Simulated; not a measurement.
**SiN+ (triplet): PBE, BLYP, r2SCAN, B97M-V, PBE0, B3LYP, wB97M-V, B2PLYP over vertical gaps between states, def2-QZVPP**

How well do these functionals follow the top wave-function level for SiN+ (triplet) over vertical gaps between states?

Computed with an electronic-structure code, Gaussian basis. Level: def2-QZVPP, all electrons in the functionals, frozen cores in the correlation of double hybrids and RPA.

To be run: PBE, BLYP, r2SCAN, B97M-V, PBE0, B3LYP, wB97M-V, B2PLYP, at charge 1, triplet; charge 1, singlet; charge 1, quintet.

2 further runs of the same task are left out: 2 set aside as unsound or not needed.

### Step 1. What is computed

The geometry is a PBE0/def2-TZVP stationary point (not a proven minimum).

2 atoms, charge 1, spin multiplicity 3.

Atoms are counted from 1 here; the program's logs count them from 0.

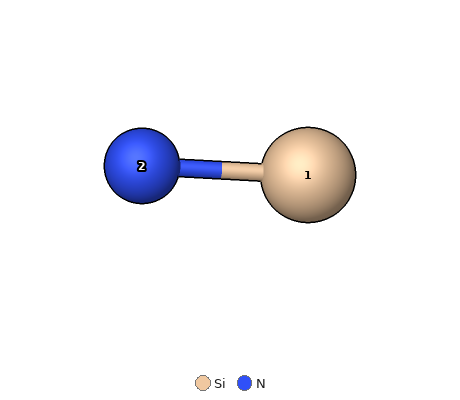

The structure; silicon light orange, nitrogen blue; atoms are numbered from 1 in the order of the file.

No dispersion term is added; B97M-V, wB97M-V hold VV10 nonlocal correlation. B3LYP takes the VWN-RPA correlation.

The geometry shown and the zero of energy belong to the point charge 1, triplet. The yardstick, UCCSD(T), and other wave-function levels (R restricted, U unrestricted, valence and pair active spaces) come from earlier runs.

### Step 2. PBE, charge 1, triplet

in.yaml reads:

```yaml
crystal:
  periodic: [false, false, false]
  atoms:
    - {symbol: Si, position_ang: [0.000000, 0.000000, 0.000000]}
    - {symbol: N, position_ang: [0.000000, 0.000000, 1.785400]}
basis:
  gaussian: {orbitals: "def2-QZVPP.json"}
total_charge: 1
magnetization: {spin_polarized: true, initial_magnetization: 2}
hamiltonian: {xc: {name: PBE}}
output: {orbitals: {seedname: orbitals}}
```

The run is started by

```console
> dft run in.yaml --threads 1 --pin off --events-out ev --progress --plain --max-ram 2393MiB
```

Standard output:

```text
Functional definition: PBE
  name "PBE"
  cite "Perdew, Burke & Ernzerhof, Phys. Rev. Lett. 77, 3865 (1996) doi:10.1103/PhysRevLett.77.3865"
  parent pbe
  parameter kappa = 0.804
  parameter beta = 0.06672455060314922
  exchange = pbe_x(kappa = kappa, mu = beta*pi^2/3)
  correlation = pbe_c(beta = beta)
524 factors; their error is unknown
mean field evaluation 1: about -9319.7281 eV, gradient 7.5e1 eV
mean field evaluation 2: about -9144.8593 eV, gradient 1.2e2 eV
mean field evaluation 4: about -9348.7165 eV, gradient 1.2e1 eV
mean field evaluation 8: about -9349.2854 eV, gradient 1.2e-1 eV
mean field evaluation 16: about -9349.2830 eV, gradient 3.7e-5 eV
mean field evaluation 32: about -9349.1694 eV, gradient 2.8e-4 eV
mean field evaluation 64: about -9349.2535 eV, gradient 1.6e-1 eV
mean field -9349.28302497 eV, -343.5798139959 hartree, gradient 9.3e-6 eV, S^2 2.004992; 5 other end points of the search recorded, 0 dependent functions left out
reference -9349.28305663 eV, -343.5798151593 hartree; 11, 9 occupied and 116, 118 virtual orbitals, 524 factors
Total energy: -9349.28305663 eV, -343.5798151593 hartree
```

Run time: 14 s. Hardware: 1 thread of Arm Neoverse N1, shared host.

From the report: ⟨S²⟩ of the determinant 2.005 (pure triplet: 2.00).

### Step 3. PBE, charge 1, singlet

Edit in.yaml of step 2 so:

```diff
@@ -8,3 +8,3 @@
 total_charge: 1
-magnetization: {spin_polarized: true, initial_magnetization: 2}
+magnetization: {spin_polarized: true, initial_magnetization: 0}
 hamiltonian: {xc: {name: PBE}}
```

Launched as before.

Standard output, shortened:

```text
Functional definition: PBE
  name "PBE"
  cite "Perdew, Burke & Ernzerhof, Phys. Rev. Lett. 77, 3865 (1996) doi:10.1103/PhysRevLett.77.3865"
  parent pbe
[...]
524 factors; their error is unknown
[...]
mean field -9348.85113568 eV, -343.5639423572 hartree, gradient 3.1e-6 eV, S^2 1.010657; 18 other end points of the search recorded, 0 dependent functions left out
reference -9348.85116765 eV, -343.5639435324 hartree; 10, 10 occupied and 117, 117 virtual orbitals, 524 factors
Total energy: -9348.85116765 eV, -343.5639435324 hartree
```

It took 44 s on 1 thread of Arm Neoverse N1, shared host.

From the report: ⟨S²⟩ of the determinant 1.011 (pure singlet: 0.00). The determinant is far from a pure spin state, so its energy mixes those of several spin states (harmless only where they are near-degenerate, as at dissociation).

From charge 1, triplet: +10.0 kcal/mol.

### Step 4. PBE, charge 1, quintet

Edit in.yaml of step 3 so:

```diff
@@ -8,3 +8,3 @@
 total_charge: 1
-magnetization: {spin_polarized: true, initial_magnetization: 0}
+magnetization: {spin_polarized: true, initial_magnetization: 4}
 hamiltonian: {xc: {name: PBE}}
```

Same command.

Standard output:

```text
Functional definition: PBE
  name "PBE"
  cite "Perdew, Burke & Ernzerhof, Phys. Rev. Lett. 77, 3865 (1996) doi:10.1103/PhysRevLett.77.3865"
  parent pbe
  parameter kappa = 0.804
  parameter beta = 0.06672455060314922
  exchange = pbe_x(kappa = kappa, mu = beta*pi^2/3)
  correlation = pbe_c(beta = beta)
524 factors; their error is unknown
mean field evaluation 1: about -9336.0432 eV, gradient 4.6e1 eV
mean field evaluation 2: about -9272.9773 eV, gradient 9.4e1 eV
mean field evaluation 4: about -9345.7518 eV, gradient 1.1e1 eV
mean field evaluation 8: about -9346.5459 eV, gradient 1.4e-2 eV
mean field evaluation 16: about -9346.4631 eV, gradient 3.3e0 eV
mean field -9346.54372055 eV, -343.4791464154 hartree, gradient 4.4e-5 eV, S^2 6.005036; 1 other end points of the search recorded, 0 dependent functions left out
reference -9346.54376106 eV, -343.4791479042 hartree; 12, 8 occupied and 115, 119 virtual orbitals, 524 factors
Total energy: -9346.54376106 eV, -343.4791479042 hartree
```

Wall time 4 s (1 thread of Arm Neoverse N1, shared host).

From the report: ⟨S²⟩ of the determinant 6.005 (pure quintet: 6.00).

From charge 1, triplet: +63.2 kcal/mol.

### Step 5. BLYP, charge 1, triplet

Edit in.yaml of step 4 so:

```diff
@@ -8,4 +8,3 @@
 total_charge: 1
-magnetization: {spin_polarized: true, initial_magnetization: 4}
-hamiltonian: {xc: {name: PBE}}
-output: {orbitals: {seedname: orbitals}}
+magnetization: {spin_polarized: true, initial_magnetization: 2}
+hamiltonian: {xc: {name: BLYP}}
```

The command is unchanged.

Standard output, shortened:

```text
Functional definition: BLYP
  name "BLYP"
  cite "Becke, Phys. Rev. A 38, 3098 (1988) doi:10.1103/PhysRevA.38.3098"
  cite "Lee, Yang & Parr, Phys. Rev. B 37, 785 (1988) doi:10.1103/PhysRevB.37.785"
[...]
524 factors; their error is unknown
[...]
mean field -9355.24250377 eV, -343.7988208025 hartree, gradient 3.1e-6 eV, S^2 2.004256; 5 other end points of the search recorded, 0 dependent functions left out
reference -9355.24274812 eV, -343.7988297820 hartree; 11, 9 occupied and 116, 118 virtual orbitals, 524 factors
Total energy: -9355.24274812 eV, -343.7988297820 hartree
```

Run time: 15 s. Hardware: 1 thread of Arm Neoverse N1, shared host.

From the report: ⟨S²⟩ of the determinant 2.004 (pure triplet: 2.00).

### Step 6. BLYP, charge 1, singlet

Edit in.yaml of step 5 so:

```diff
@@ -8,3 +8,3 @@
 total_charge: 1
-magnetization: {spin_polarized: true, initial_magnetization: 2}
+magnetization: {spin_polarized: true, initial_magnetization: 0}
 hamiltonian: {xc: {name: BLYP}}
```

The command is unchanged.

Standard output, shortened:

```text
Functional definition: BLYP
  name "BLYP"
  cite "Becke, Phys. Rev. A 38, 3098 (1988) doi:10.1103/PhysRevA.38.3098"
  cite "Lee, Yang & Parr, Phys. Rev. B 37, 785 (1988) doi:10.1103/PhysRevB.37.785"
[...]
524 factors; their error is unknown
[...]
mean field -9354.86138777 eV, -343.7848150477 hartree, gradient 9.9e-6 eV, S^2 1.006064; 18 other end points of the search recorded, 0 dependent functions left out
reference -9354.86163215 eV, -343.7848240287 hartree; 10, 10 occupied and 117, 117 virtual orbitals, 524 factors
Total energy: -9354.86163215 eV, -343.7848240287 hartree
```

It took 59 s on 1 thread of Arm Neoverse N1, shared host.

From the report: ⟨S²⟩ of the determinant 1.006 (pure singlet: 0.00). The determinant is far from a pure spin state, so its energy mixes those of several spin states (harmless only where they are near-degenerate, as at dissociation).

From charge 1, triplet: +8.8 kcal/mol.

### Step 7. BLYP, charge 1, quintet

Edit in.yaml of step 6 so:

```diff
@@ -8,3 +8,3 @@
 total_charge: 1
-magnetization: {spin_polarized: true, initial_magnetization: 0}
+magnetization: {spin_polarized: true, initial_magnetization: 4}
 hamiltonian: {xc: {name: BLYP}}
```

The command is unchanged.

Standard output:

```text
Functional definition: BLYP
  name "BLYP"
  cite "Becke, Phys. Rev. A 38, 3098 (1988) doi:10.1103/PhysRevA.38.3098"
  cite "Lee, Yang & Parr, Phys. Rev. B 37, 785 (1988) doi:10.1103/PhysRevB.37.785"
  parameter beta = 0.0042
  parameter a = 0.04918
  parameter b = 0.132
  parameter c = 0.2533
  parameter d = 0.349
  exchange = b88_x(beta = beta)
  correlation = lyp_c(a = a, b = b, c = c, d = d)
524 factors; their error is unknown
mean field evaluation 1: about -9341.1936 eV, gradient 4.7e1 eV
mean field evaluation 2: about -9275.3455 eV, gradient 9.6e1 eV
mean field evaluation 4: about -9351.3488 eV, gradient 1.3e1 eV
mean field evaluation 8: about -9352.3364 eV, gradient 1.2e-1 eV
mean field evaluation 16: about -9352.2641 eV, gradient 3.1e0 eV
mean field -9352.33446211 eV, -343.6919522426 hartree, gradient 6.7e-5 eV, S^2 6.005060; 1 other end points of the search recorded, 0 dependent functions left out
reference -9352.33471351 eV, -343.6919614815 hartree; 12, 8 occupied and 115, 119 virtual orbitals, 524 factors
Total energy: -9352.33471351 eV, -343.6919614815 hartree
```

Wall time 4.3 s (1 thread of Arm Neoverse N1, shared host).

From the report: ⟨S²⟩ of the determinant 6.005 (pure quintet: 6.00).

From charge 1, triplet: +67.1 kcal/mol.

### Step 8. r2SCAN, charge 1, triplet

Edit in.yaml of step 7 so:

```diff
@@ -8,3 +8,3 @@
 total_charge: 1
-magnetization: {spin_polarized: true, initial_magnetization: 4}
-hamiltonian: {xc: {name: BLYP}}
+magnetization: {spin_polarized: true, initial_magnetization: 2}
+hamiltonian: {xc: {name: r2SCAN}}
```

Launched as before.

Standard output, shortened:

```text
Functional definition: r2SCAN
  name "r2SCAN"
  cite "Furness, Kaplan, Ning, Perdew & Sun, J. Phys. Chem. Lett. 11, 8208 (2020) doi:10.1021/acs.jpclett.0c02405"
  cite "Furness, Kaplan, Ning, Perdew & Sun, J. Phys. Chem. Lett. 11, 9248 (2020) doi:10.1021/acs.jpclett.0c03077"
  parent r2scan
[...]
524 factors; their error is unknown
[...]
mean field -9353.29377795 eV, -343.7272064495 hartree, gradient 1.7e-6 eV, S^2 2.008491; 5 other end points of the search recorded, 0 dependent functions left out
reference -9353.29378944 eV, -343.7272068718 hartree; 11, 9 occupied and 116, 118 virtual orbitals, 524 factors
Total energy: -9353.29378944 eV, -343.7272068718 hartree
```

Wall time 43 s (1 thread of Arm Neoverse N1, shared host).

From the report: ⟨S²⟩ of the determinant 2.008 (pure triplet: 2.00).

### Step 9. r2SCAN, charge 1, singlet

Edit in.yaml of step 8 so:

```diff
@@ -8,3 +8,3 @@
 total_charge: 1
-magnetization: {spin_polarized: true, initial_magnetization: 2}
+magnetization: {spin_polarized: true, initial_magnetization: 0}
 hamiltonian: {xc: {name: r2SCAN}}
```

Same command.

Standard output, shortened:

```text
Functional definition: r2SCAN
  name "r2SCAN"
  cite "Furness, Kaplan, Ning, Perdew & Sun, J. Phys. Chem. Lett. 11, 8208 (2020) doi:10.1021/acs.jpclett.0c02405"
  cite "Furness, Kaplan, Ning, Perdew & Sun, J. Phys. Chem. Lett. 11, 9248 (2020) doi:10.1021/acs.jpclett.0c03077"
  parent r2scan
[...]
524 factors; their error is unknown
[...]
mean field -9352.95373590 eV, -343.7147101347 hartree, gradient 2.9e-6 eV, S^2 1.007869; 12 other end points of the search recorded, 0 dependent functions left out
reference -9352.95374714 eV, -343.7147105476 hartree; 10, 10 occupied and 117, 117 virtual orbitals, 524 factors
Total energy: -9352.95374714 eV, -343.7147105476 hartree
```

It took 92 s on 1 thread of Arm Neoverse N1, shared host; peak memory 0.25 GiB.

From the report: ⟨S²⟩ of the determinant 1.008 (pure singlet: 0.00). The determinant is far from a pure spin state, so its energy mixes those of several spin states (harmless only where they are near-degenerate, as at dissociation).

From charge 1, triplet: +7.8 kcal/mol.

### Step 10. r2SCAN, charge 1, quintet

Edit in.yaml of step 9 so:

```diff
@@ -8,3 +8,3 @@
 total_charge: 1
-magnetization: {spin_polarized: true, initial_magnetization: 0}
+magnetization: {spin_polarized: true, initial_magnetization: 4}
 hamiltonian: {xc: {name: r2SCAN}}
```

Same command.

Standard output:

```text
Functional definition: r2SCAN
  name "r2SCAN"
  cite "Furness, Kaplan, Ning, Perdew & Sun, J. Phys. Chem. Lett. 11, 8208 (2020) doi:10.1021/acs.jpclett.0c02405"
  cite "Furness, Kaplan, Ning, Perdew & Sun, J. Phys. Chem. Lett. 11, 9248 (2020) doi:10.1021/acs.jpclett.0c03077"
  parent r2scan
  parameter k0 = 0.174
  parameter k1 = 0.065
  parameter a1 = 4.9479
  exchange = r2scan_x(k0 = k0, k1 = k1, a1 = a1)
  correlation = r2scan_c
524 factors; their error is unknown
mean field evaluation 1: about -9342.1367 eV, gradient 4.1e1 eV
mean field evaluation 2: about -9293.6272 eV, gradient 8.5e1 eV
mean field evaluation 4: about -9350.5430 eV, gradient 7.0e0 eV
mean field evaluation 8: about -9350.8148 eV, gradient 1.9e-1 eV
mean field evaluation 16: about -9350.8129 eV, gradient 4.7e-5 eV
mean field -9350.81285314 eV, -343.6360341445 hartree, gradient 6.3e-5 eV, S^2 6.012168; 1 other end points of the search recorded, 0 dependent functions left out
reference -9350.81286789 eV, -343.6360346864 hartree; 12, 8 occupied and 115, 119 virtual orbitals, 524 factors
Total energy: -9350.81286789 eV, -343.6360346864 hartree
```

Run time: 9.5 s. Hardware: 1 thread of Arm Neoverse N1, shared host.

From the report: ⟨S²⟩ of the determinant 6.012 (pure quintet: 6.00).

From charge 1, triplet: +57.2 kcal/mol.

### Step 11. B97M-V, charge 1, triplet

Edit in.yaml of step 10 so:

```diff
@@ -8,3 +8,3 @@
 total_charge: 1
-magnetization: {spin_polarized: true, initial_magnetization: 4}
-hamiltonian: {xc: {name: r2SCAN}}
+magnetization: {spin_polarized: true, initial_magnetization: 2}
+hamiltonian: {xc: {name: B97M-V}}
```

Same command.

Standard output, shortened:

```text
Functional definition: B97M-V
  name "B97M-V"
  cite "Mardirossian & Head-Gordon, J. Chem. Phys. 142, 074111 (2015) doi:10.1063/1.4907719"
  cite "Becke, J. Chem. Phys. 107, 8554 (1997) doi:10.1063/1.475007"
  cite "Vydrov & Van Voorhis, J. Chem. Phys. 133, 244103 (2010) doi:10.1063/1.3521275"
  # Of w^i u^j: cxij and so on, Table III.
[...]
  gx(w, u) = cx00 + cx01*u + cx02*u^2 + (cx10 + cx11*u)*w
  gss(w, u) = css00 + css02*u^2 + css10*w + (css32*w^3 + css42*w^4)*u^2
  gos(w, u) = cos00 + cos01*u + cos03*u^3 + cos10*w + cos32*w^3*u^2
[...]
      + integral(e_c_pw_mod_opposite_spin*gos(b97_w_opposite, b97_u_opposite)) + vv10(b, c)
524 factors; their error is unknown
[...]
mean field -9352.66759242 eV, -343.7041945557 hartree, gradient 5.7e-7 eV, S^2 2.007723; 4 other end points of the search recorded, 0 dependent functions left out
reference -9352.66763866 eV, -343.7041962550 hartree; 11, 9 occupied and 116, 118 virtual orbitals, 524 factors
Total energy: -9352.66763866 eV, -343.7041962550 hartree
```

It took 49 s on 1 thread of Arm Neoverse N1, shared host; peak memory 0.27 GiB.

From the report: ⟨S²⟩ of the determinant 2.008 (pure triplet: 2.00).

### Step 12. B97M-V, charge 1, singlet

Edit in.yaml of step 11 so:

```diff
@@ -8,3 +8,3 @@
 total_charge: 1
-magnetization: {spin_polarized: true, initial_magnetization: 2}
+magnetization: {spin_polarized: true, initial_magnetization: 0}
 hamiltonian: {xc: {name: B97M-V}}
```

The command is unchanged.

Standard output, shortened:

```text
Functional definition: B97M-V
  name "B97M-V"
  cite "Mardirossian & Head-Gordon, J. Chem. Phys. 142, 074111 (2015) doi:10.1063/1.4907719"
  cite "Becke, J. Chem. Phys. 107, 8554 (1997) doi:10.1063/1.475007"
  cite "Vydrov & Van Voorhis, J. Chem. Phys. 133, 244103 (2010) doi:10.1063/1.3521275"
  # Of w^i u^j: cxij and so on, Table III.
[...]
  gx(w, u) = cx00 + cx01*u + cx02*u^2 + (cx10 + cx11*u)*w
  gss(w, u) = css00 + css02*u^2 + css10*w + (css32*w^3 + css42*w^4)*u^2
  gos(w, u) = cos00 + cos01*u + cos03*u^3 + cos10*w + cos32*w^3*u^2
[...]
      + integral(e_c_pw_mod_opposite_spin*gos(b97_w_opposite, b97_u_opposite)) + vv10(b, c)
524 factors; their error is unknown
[...]
mean field -9352.19295433 eV, -343.6867519275 hartree, gradient 4.7e-6 eV, S^2 1.005129; 13 other end points of the search recorded, 0 dependent functions left out
reference -9352.19300034 eV, -343.6867536182 hartree; 10, 10 occupied and 117, 117 virtual orbitals, 524 factors
Total energy: -9352.19300034 eV, -343.6867536182 hartree
```

Wall time 1.9 min (1 thread of Arm Neoverse N1, shared host); peak memory 0.29 GiB.

From the report: ⟨S²⟩ of the determinant 1.005 (pure singlet: 0.00). The determinant is far from a pure spin state, so its energy mixes those of several spin states (harmless only where they are near-degenerate, as at dissociation).

From charge 1, triplet: +10.9 kcal/mol.

### Step 13. B97M-V, charge 1, quintet

Edit in.yaml of step 12 so:

```diff
@@ -8,3 +8,3 @@
 total_charge: 1
-magnetization: {spin_polarized: true, initial_magnetization: 0}
+magnetization: {spin_polarized: true, initial_magnetization: 4}
 hamiltonian: {xc: {name: B97M-V}}
```

Launched as before.

Standard output, shortened:

```text
Functional definition: B97M-V
  name "B97M-V"
  cite "Mardirossian & Head-Gordon, J. Chem. Phys. 142, 074111 (2015) doi:10.1063/1.4907719"
  cite "Becke, J. Chem. Phys. 107, 8554 (1997) doi:10.1063/1.475007"
  cite "Vydrov & Van Voorhis, J. Chem. Phys. 133, 244103 (2010) doi:10.1063/1.3521275"
  # Of w^i u^j: cxij and so on, Table III.
[...]
  gx(w, u) = cx00 + cx01*u + cx02*u^2 + (cx10 + cx11*u)*w
  gss(w, u) = css00 + css02*u^2 + css10*w + (css32*w^3 + css42*w^4)*u^2
  gos(w, u) = cos00 + cos01*u + cos03*u^3 + cos10*w + cos32*w^3*u^2
[...]
      + integral(e_c_pw_mod_opposite_spin*gos(b97_w_opposite, b97_u_opposite)) + vv10(b, c)
524 factors; their error is unknown
[...]
mean field -9349.89591441 eV, -343.6023372676 hartree, gradient 1.6e-5 eV, S^2 6.009265; 1 other end points of the search recorded, 0 dependent functions left out
reference -9349.89597056 eV, -343.6023393311 hartree; 12, 8 occupied and 115, 119 virtual orbitals, 524 factors
Total energy: -9349.89597056 eV, -343.6023393311 hartree
```

It took 16 s on 1 thread of Arm Neoverse N1, shared host.

From the report: ⟨S²⟩ of the determinant 6.009 (pure quintet: 6.00).

From charge 1, triplet: +63.9 kcal/mol.

### Step 14. PBE0, charge 1, triplet

Edit in.yaml of step 13 so:

```diff
@@ -8,3 +8,4 @@
 total_charge: 1
-magnetization: {spin_polarized: true, initial_magnetization: 4}
-hamiltonian: {xc: {name: B97M-V}}
+magnetization: {spin_polarized: true, initial_magnetization: 2}
+hamiltonian: {xc: {name: PBE0}}
+output: {orbitals: {seedname: orbitals}}
```

Launched as before.

Standard output:

```text
Functional definition: PBE0
  name "PBE0"
  cite "Adamo & Barone, J. Chem. Phys. 110, 6158 (1999) doi:10.1063/1.478522"
  cite "Perdew, Burke & Ernzerhof, Phys. Rev. Lett. 77, 3865 (1996) doi:10.1103/PhysRevLett.77.3865"
  parent pbe
  parameter a = 0.25
  parameter kappa = 0.804
  parameter beta = 0.06672455060314922
  exchange = (1 - a)*pbe_x(kappa = kappa, mu = beta*pi^2/3) + a*exact_x
  correlation = pbe_c(beta = beta)
544 factors; their error is unknown
mean field evaluation 1: about -9327.0208 eV, gradient 6.5e1 eV
mean field evaluation 2: about -9206.7839 eV, gradient 1.1e2 eV
mean field evaluation 4: about -9349.0762 eV, gradient 8.6e0 eV
mean field evaluation 8: about -9349.5833 eV, gradient 2.4e-1 eV
mean field evaluation 16: about -9349.5945 eV, gradient 1.4e-3 eV
mean field evaluation 32: about -9349.9287 eV, gradient 1.1e-5 eV
mean field -9349.92866957 eV, -343.6035409976 hartree, gradient 3.2e-6 eV, S^2 2.005837; 2 other end points of the search recorded, 0 dependent functions left out
reference -9349.92869283 eV, -343.6035418521 hartree; 11, 9 occupied and 116, 118 virtual orbitals, 544 factors
Total energy: -9349.92869283 eV, -343.6035418521 hartree
```

Wall time 15 s (1 thread of Arm Neoverse N1, shared host); peak memory 0.25 GiB.

From the report: ⟨S²⟩ of the determinant 2.006 (pure triplet: 2.00).

### Step 15. PBE0, charge 1, singlet

Edit in.yaml of step 14 so:

```diff
@@ -8,3 +8,3 @@
 total_charge: 1
-magnetization: {spin_polarized: true, initial_magnetization: 2}
+magnetization: {spin_polarized: true, initial_magnetization: 0}
 hamiltonian: {xc: {name: PBE0}}
```

Launched as before.

Standard output, shortened:

```text
Functional definition: PBE0
  name "PBE0"
  cite "Adamo & Barone, J. Chem. Phys. 110, 6158 (1999) doi:10.1063/1.478522"
  cite "Perdew, Burke & Ernzerhof, Phys. Rev. Lett. 77, 3865 (1996) doi:10.1103/PhysRevLett.77.3865"
  parent pbe
[...]
544 factors; their error is unknown
[...]
mean field -9349.45750294 eV, -343.5862259432 hartree, gradient 1.6e-6 eV, S^2 1.004825; 9 other end points of the search recorded, 0 dependent functions left out
reference -9349.45752601 eV, -343.5862267909 hartree; 10, 10 occupied and 117, 117 virtual orbitals, 544 factors
Total energy: -9349.45752601 eV, -343.5862267909 hartree
```

Run time: 33 s. Hardware: 1 thread of Arm Neoverse N1, shared host.

From the report: ⟨S²⟩ of the determinant 1.005 (pure singlet: 0.00). The determinant is far from a pure spin state, so its energy mixes those of several spin states (harmless only where they are near-degenerate, as at dissociation).

From charge 1, triplet: +10.9 kcal/mol.

[end of part 1 of 2]
